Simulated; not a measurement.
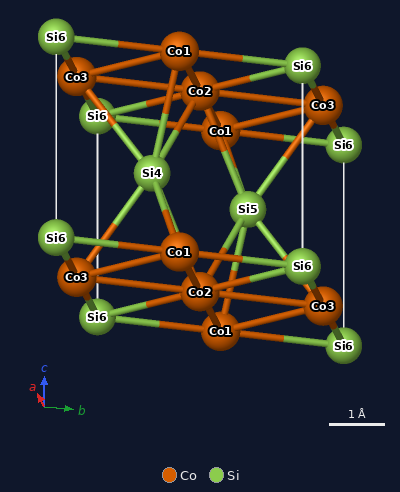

The structure (ball-and-stick view of the cell of the calculation, seen at an oblique angle; atoms are numbered from 1 in the order of the input). An atom can appear more than once, as a periodic image. Near neighbours in the periodic cell (some may lie outside the picture): Co has 4 Co at 2.42 Å and 6 Si at 2.39 to 2.42 Å; Si has 6 Co at 2.39 to 2.42 Å.

# From CoSi to CoSn

System: CoSi (P6/mmm, 6 atoms in the cell).
Method of run 1: DFT PBEsol, scalar-relativistic, plane waves, PAW, spin-polarised.
System of run 2: CoSn (6 atoms in the cell).

On run 1: The structure was made by swapping elements on the sites of another compound; it need not be a known phase. On run 2: The structure derives from a Materials Project entry. Text and figures count atoms from 1; the logs count them from 0 in places.

### Input file, run 1
```yaml
crystal:
  lattice:
    - [4.8451132585, 0.0, 0.0]
    - [-2.4225566293, 4.1959911661, 0.0]
    - [0.0, 0.0, 3.86931379]
  atoms:
    - { symbol: Co, position: [0.0, 0.5, 0.0], spin: 3.0 }
    - { symbol: Co, position: [0.5, 0.5, 0.0], spin: 3.0 }
    - { symbol: Co, position: [0.5, 0.0, 0.0], spin: 3.0 }
    - { symbol: Si, position: [0.6666666667, 0.3333333333, 0.5] }
    - { symbol: Si, position: [0.3333333333, 0.6666666667, 0.5] }
    - { symbol: Si, position: [0.0, 0.0, 0.0] }
basis:
  ecutwfc: 420
kpoints:
  mp_grid: { grid: [6, 6, 6] }
hamiltonian:
  xc: pbesol
scf:
  occupations: { method: gaussian, width: 0.1 }
  lower_state_search: "off"
output:
  forces: true
  stress: true
  eigenvalues: true
  populations: true
magnetization:
  spin_polarized: true
```

Command:
```bash
dft run input.yaml --threads 2 --pin off --max-ram 5120MiB --backend cpu --events-out ev --progress --plain --runs-dir out
```

Hardware: 2 threads of Intel Xeon (Sapphire Rapids), 32 GiB of memory available, shared host.

### Output, shortened to warnings, some set-up lines, iterations and results (run 1)
```
WARN: the starting moments were not kept: the SCF closed with an absolute magnetisation of 1.0e-5 μB, where they sum to 9 μB in size (3 sites). That is at most 0.1 of that sum. Measured as dr2_m measures the in/out step, that magnetisation stands 7.4e-11 eV from none, at or under the dr2_threshold of 1.0e-7 eV: it is no larger than a step whose dr2_m would equal this threshold. The system may …
Basis set: ecut = 420 eV, 1519 PW (Γ), exchange–correlation on 72×72×54 points (8 copies of the dense FFT grid, shifted against one another)
Symmetry: 24 space group operations
k-points: 28 of 216
Initial density: superposition of atomic densities (chi_scale 0.1, normalization cell)
[...]
SCF iter   1: F=—  HF=-17146.159621 eV  |F-HF|=—  |Δ(HF+E_count)|=         —  Δρ=2.02e-1 (↑1.22e-1 ↓2.02e-1)  dr2=1.40e1  dr2_m=1.84e1  M=2.522 μB ∫|m|=3.647 μB  β_m=0.30  …
SCF iter   2: F=—  HF=-17144.909693 eV  |F-HF|=—  |Δ(HF+E_count)|=    1.25e0  Δρ=1.54e-1 (↑1.54e-1 ↓1.18e-1)  dr2=3.58e0  dr2_m=1.29e1  M=3.411 μB ∫|m|=4.549 μB  β_m=0.30  …
SCF iter   3: F=—  HF=-17145.324519 eV  |F-HF|=—  |Δ(HF+E_count)|=   4.15e-1  Δρ=1.26e-1 (↑1.15e-1 ↓1.26e-1)  dr2=3.56e0  dr2_m=1.02e1  M=2.616 μB ∫|m|=3.804 μB  β_m=0.65  …
SCF iter   4: F=—  HF=-17147.717589 eV  |F-HF|=—  |Δ(HF+E_count)|=    2.39e0  Δρ=1.41e-1 (↑1.41e-1 ↓3.71e-2)  dr2=1.43e1  dr2_m=2.14e0  M=1.244 μB ∫|m|=2.139 μB  β_m=0.50  …
SCF iter   5: F=—  HF=-17146.359736 eV  |F-HF|=—  |Δ(HF+E_count)|=    1.36e0  Δρ=2.10e-2 (↑2.10e-2 ↓2.10e-2)  dr2=9.14e-1  dr2_m=4.61e-2  M=-0.052 μB ∫|m|=0.324 μB  β_m=0.67  …
[... 7 lines ...]
SCF iter  13: F=—  HF=-17146.332264 eV  |F-HF|=—  |Δ(HF+E_count)|=   1.77e-6  Δρ=1.91e-5 (↑1.91e-5 ↓1.73e-5)  dr2=7.52e-7  dr2_m=1.88e-9  M=-0.000 μB ∫|m|=0.000 μB  β_m=0.95  …
SCF iter  14: F=-17146.332264 eV  HF=-17146.332264 eV  |F-HF|=1.20e-8  |Δ(HF+E_count)|=   2.28e-8  Δρ=2.56e-6 (↑2.56e-6 ↓1.78e-6)  dr2=1.34e-8  dr2_m=1.91e-10  M=-0.000 μB …
SCF iter  15: F=-17146.332264 eV  HF=-17146.332264 eV  |F-HF|=2.00e-10  |Δ(HF+E_count)|=   1.27e-9  Δρ=6.27e-7 (↑6.27e-7 ↓1.89e-7)  dr2=3.15e-10  dr2_m=8.97e-11  M=-0.000 μB …
SCF iter  16: F=-17146.332264 eV  HF=-17146.332264 eV  |F-HF|=8.73e-11  |Δ(HF+E_count)|=  4.37e-11  Δρ=3.69e-7 (↑3.69e-7 ↓1.27e-7)  dr2=9.75e-11  dr2_m=1.48e-11  M=-0.000 μB …
SCF 1 converged in 16 iterations: F = -17146.332264 eV  dr2 = 9.75e-11
SCF converged after 16 iterations
Magnetization: -0.0000 μB (31.5000 up, 31.5000 down)
Absolute magnetization: 0.0000 μB (∫|ρ↑−ρ↓|, with the PAW one-centre terms)
Spin contamination: 0.0000 ħ² per cell (⟨S²⟩ above its minimum at these occupations)
Per-site moments (μB) at R_I (Å): [(-2.940133945385665e-6, 0.9847574675209103), (-2.9401339455869098e-6, 0.9847574675209103), (-2.940133945377766e-6, 0.9847574675209102), (-6.128027598035249e-8, 0.9847574675209103), (-6.128027602443182e-8, 0.9847574675209102), (2.4292635873193974e-7, …
Free energy (F): -17146.332264 eV
Harris-Foulkes:  -17146.332264 eV  (|F-HF|=8.73e-11)
Internal energy: -17146.312033 eV  (E = F + TS)
E sigma→0 (E₀):  -17146.322148 eV
Entropy (-TS):   -0.020231 eV (-3.372 meV/atom)
Fermi energy:    13.071410 eV
--- Per-component energies (eV) ---
  E_band       = -915.052314
  E_kinetic    = 1495.370138
  E_local      = -12606.058966  (includes V_loc(G=0)·N_el)
  E_nonlocal   = 1441.799184
  E_hartree    = 5494.151409
  E_xc         = -642.238142
  E_vxc        = -760.755292  (∫ρ·V_xc dr)
  E_paw        = -5946.169252  (= ΣΔE_a)
  E_vpaw       = -1473.708970  (= ΣTr[D̂ρ^β])
  E_aug_tail   = 0.000110  (compensation charges beyond the density's cutoff)
  E_ewald      = -6383.826454
  E_core_change = 0.659940  (= ΣΔE_core)
  E_smearing   = -0.020231  (= −TS)
  E_closure    = -0.000000  (closes the sum)
  Σ components = -17146.332264   (vs F -17146.332264, Δ=0.00e0)
--- Forces (eV/Å), atoms counted from 1 ---
  atom   1  Co     0.00000000     0.00000000     0.00000000
  atom   2  Co    -0.00000000     0.00000000     0.00000000
  atom   3  Co     0.00000000     0.00000000     0.00000000
  atom   4  Si    -0.00000000    -0.00000000     0.00000000
  atom   5  Si     0.00000000     0.00000000     0.00000000
  atom   6  Si     0.00000000    -0.00000000     0.00000000
  max |Σ_I F_I| component: 2.78e-17 eV/Å
--- Stress (GPa, compression-positive) ---
       -9.827916       0.000000       0.000000
       -0.000000      -9.827916       0.000000
        0.000000       0.000000     -17.703214
  P = ⅓ Tr σ = -12.4530 GPa (-124.530 kbar)
--- Löwdin populations: 6 sites ---
  site symbol       q [e]    m [muB]
     0     Co     16.6329    -0.0000
     1     Co     16.6329    -0.0000
     2     Co     16.6329    -0.0000
     3     Si      4.1495    -0.0000
     4     Si      4.1495    -0.0000
     5     Si      4.0934     0.0000
  spilling = 0.011253 (of n_electrons = 63.000000)
```

For run 2 the input was changed thus:
```diff
-    - [4.8451132585, 0.0, 0.0]
-    - [-2.4225566293, 4.1959911661, 0.0]
-    - [0.0, 0.0, 3.86931379]
+    - [5.2460399276, 0.0, 0.0]
+    - [-2.6230199638, 4.5432038466, 0.0]
+    - [0.0, 0.0, 4.1875903]
-    - { symbol: Si, position: [0.6666666667, 0.3333333333, 0.5] }
-    - { symbol: Si, position: [0.3333333333, 0.6666666667, 0.5] }
-    - { symbol: Si, position: [0.0, 0.0, 0.0] }
+    - { symbol: Sn, position: [0.66666667, 0.33333333, 0.5] }
+    - { symbol: Sn, position: [0.33333333, 0.66666667, 0.5] }
+    - { symbol: Sn, position: [0.0, 0.0, 0.0] }
-  mp_grid: { grid: [6, 6, 6] }
+  mp_grid: { grid: [6, 6, 4] }
```

Predict how the results change.

The total energies belong to different systems, so their difference says nothing on which is more stable or more accurate. The pressure goes from −12.45 to −2.02 GPa. The volume per atom goes from 13.11 to 16.63 Å³. The SCF takes 15 iterations against 16. The irreducible k-points go from 28 to 21. The plane waves at Γ go from 1519 to 1939. On the same kind of shared host run 2 took about 2.1 times as long.

### Output, shortened to warnings, some set-up lines, iterations and results (run 2)
```
WARN: the starting moments were not kept: the SCF closed with an absolute magnetisation of 7.7e-6 μB, where they sum to 9 μB in size (3 sites). That is at most 0.1 of that sum. Measured as dr2_m measures the in/out step, that magnetisation stands 1.5e-11 eV from none, at or under the dr2_threshold of 1.0e-7 eV: it is no larger than a step whose dr2_m would equal this threshold. The system may …
Basis set: ecut = 420 eV, 1939 PW (Γ), exchange–correlation on 72×72×60 points (8 copies of the dense FFT grid, shifted against one another)
Symmetry: 24 space group operations
k-points: 21 of 144
Initial density: superposition of atomic densities (chi_scale 0.1, normalization cell)
[...]
SCF iter   1: F=—  HF=-33131.000695 eV  |F-HF|=—  |Δ(HF+E_count)|=         —  Δρ=2.16e-1 (↑8.09e-2 ↓2.16e-1)  dr2=2.87e1  dr2_m=1.96e1  M=2.465 μB ∫|m|=3.399 μB  β_m=0.30  …
SCF iter   2: F=—  HF=-33128.571024 eV  |F-HF|=—  |Δ(HF+E_count)|=    2.43e0  Δρ=1.37e-1 (↑1.37e-1 ↓8.76e-2)  dr2=4.08e0  dr2_m=1.09e1  M=3.851 μB ∫|m|=4.869 μB  β_m=0.30  …
SCF iter   3: F=—  HF=-33128.711440 eV  |F-HF|=—  |Δ(HF+E_count)|=   1.40e-1  Δρ=1.09e-1 (↑9.05e-2 ↓1.09e-1)  dr2=4.51e0  dr2_m=8.83e0  M=3.071 μB ∫|m|=4.105 μB  β_m=0.65  …
SCF iter   4: F=—  HF=-33128.997110 eV  |F-HF|=—  |Δ(HF+E_count)|=   2.86e-1  Δρ=7.07e-2 (↑7.07e-2 ↓3.65e-2)  dr2=1.57e0  dr2_m=2.45e0  M=2.667 μB ∫|m|=3.525 μB  β_m=0.82  …
SCF iter   5: F=—  HF=-33129.105724 eV  |F-HF|=—  |Δ(HF+E_count)|=   1.09e-1  Δρ=4.28e-2 (↑4.28e-2 ↓1.84e-2)  dr2=6.65e-1  dr2_m=7.39e-1  M=0.626 μB ∫|m|=1.260 μB  β_m=0.91  …
[... 6 lines ...]
SCF iter  12: F=—  HF=-33129.217197 eV  |F-HF|=—  |Δ(HF+E_count)|=   5.36e-6  Δρ=1.32e-5 (↑1.19e-5 ↓1.32e-5)  dr2=5.67e-7  dr2_m=1.97e-8  M=-0.000 μB ∫|m|=0.000 μB  β_m=0.97  …
SCF iter  13: F=-33129.217197 eV  HF=-33129.217197 eV  |F-HF|=2.60e-8  |Δ(HF+E_count)|=   2.56e-8  Δρ=6.94e-6 (↑3.96e-6 ↓6.94e-6)  dr2=9.36e-8  dr2_m=1.25e-8  M=-0.000 μB …
SCF iter  14: F=-33129.217197 eV  HF=-33129.217197 eV  |F-HF|=6.22e-8  |Δ(HF+E_count)|=   2.50e-9  Δρ=5.47e-6 (↑5.47e-6 ↓3.72e-6)  dr2=7.83e-8  dr2_m=7.84e-10  M=-0.000 μB …
SCF iter  15: F=-33129.217197 eV  HF=-33129.217197 eV  |F-HF|=5.52e-9  |Δ(HF+E_count)|=   5.08e-9  Δρ=1.49e-6 (↑1.49e-6 ↓1.34e-6)  dr2=7.28e-9  dr2_m=3.01e-11  M=-0.000 μB …
SCF 1 converged in 15 iterations: F = -33129.217197 eV  dr2 = 7.28e-9
SCF converged after 15 iterations
Magnetization: -0.0000 μB (46.5000 up, 46.5000 down)
Absolute magnetization: 0.0000 μB (∫|ρ↑−ρ↓|, with the PAW one-centre terms)
Spin contamination: 0.0000 ħ² per cell (⟨S²⟩ above its minimum at these occupations)
Per-site moments (μB) at R_I (Å): [(-4.158341757279503e-7, 1.0659266089251704), (-4.1583417554765174e-7, 1.0659266089251704), (-4.158341757347718e-7, 1.0659266089251704), (1.3297664767606144e-7, 1.0659266089251704), (1.3297664807130644e-7, 1.0659266089251704), (-2.0788189541784553e-7, …
Free energy (F): -33129.217197 eV
Harris-Foulkes:  -33129.217197 eV  (|F-HF|=5.52e-9)
Internal energy: -33129.201479 eV  (E = F + TS)
E sigma→0 (E₀):  -33129.209338 eV
Entropy (-TS):   -0.015718 eV (-2.620 meV/atom)
Fermi energy:    15.092749 eV
--- Per-component energies (eV) ---
  E_band       = -957.126700
  E_kinetic    = 1936.539583
  E_local      = -13286.361488  (includes V_loc(G=0)·N_el)
  E_nonlocal   = 1292.343279
  E_hartree    = 6282.014659
  E_xc         = -1612.102262
  E_vxc        = -906.659870  (∫ρ·V_xc dr)
  E_paw        = -16661.618948  (= ΣΔE_a)
  E_vpaw       = -2557.005222  (= ΣTr[D̂ρ^β])
  E_aug_tail   = 0.000167  (compensation charges beyond the density's cutoff)
  E_ewald      = -11081.436245
  E_core_change = 1.419777  (= ΣΔE_core)
  E_smearing   = -0.015718  (= −TS)
  E_closure    = 0.000000  (closes the sum)
  Σ components = -33129.217197   (vs F -33129.217197, Δ=0.00e0)
--- Forces (eV/Å), atoms counted from 1 ---
  atom   1  Co     0.00000000     0.00000000     0.00000000
  atom   2  Co    -0.00000000    -0.00000000     0.00000000
  atom   3  Co     0.00000000     0.00000000     0.00000000
  atom   4  Sn     0.00000000     0.00000000    -0.00000000
  atom   5  Sn     0.00000000    -0.00000000     0.00000000
  atom   6  Sn    -0.00000000     0.00000000     0.00000000
  max |Σ_I F_I| component: 1.39e-17 eV/Å
--- Stress (GPa, compression-positive) ---
       -1.842799       0.000000      -0.000000
        0.000000      -1.842799      -0.000000
       -0.000000      -0.000000      -2.385610
  P = ⅓ Tr σ = -2.0237 GPa (-20.237 kbar)
--- Löwdin populations: 6 sites ---
  site symbol       q [e]    m [muB]
     0     Co     16.6660    -0.0000
     1     Co     16.6660    -0.0000
     2     Co     16.6660    -0.0000
     3     Sn     14.1484     0.0000
     4     Sn     14.1484     0.0000
     5     Sn     14.1185    -0.0000
  spilling = 0.006307 (of n_electrons = 93.000000)
```

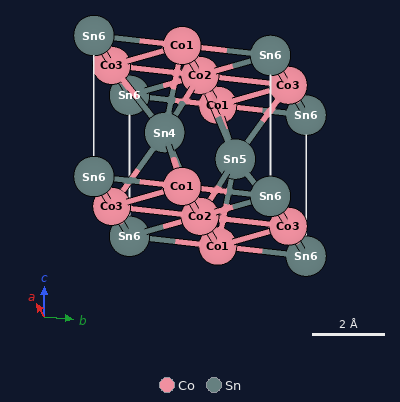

The input structure of run 2 (ball-and-stick view of the cell of the calculation, seen at an oblique angle; atoms are numbered from 1 in the order of the input). An atom can appear more than once, as a periodic image.

### The two runs side by side

| quantity | run 1 | run 2 |
| --- | --- | --- |
| outcome | converged | converged |
| free energy per atom (eV) | −2857.7220 | −5521.5362 |
| energy per atom, smearing taken to zero (eV) | −2857.7204 | −5521.5349 |
| gap on the mesh (eV) | 0.00 | 0.00 |
| net moment of the cell (μB) | 0.00 | 0.00 |
| absolute moment of the cell (μB) | 0.00 | 0.00 |
| pressure (GPa) | −12.45 | −2.02 |
| volume per atom (Å³) | 13.11 | 16.63 |
| largest force (eV/Å) | 0.000 | 0.000 |
| SCF iterations | 16 | 15 |
| irreducible k-points | 28 | 21 |
| plane waves at Γ | 1519 | 1939 |
| wall time (shared host) | 6.9 s | 14 s |

For both runs: Warnings: some starting moments were not kept.
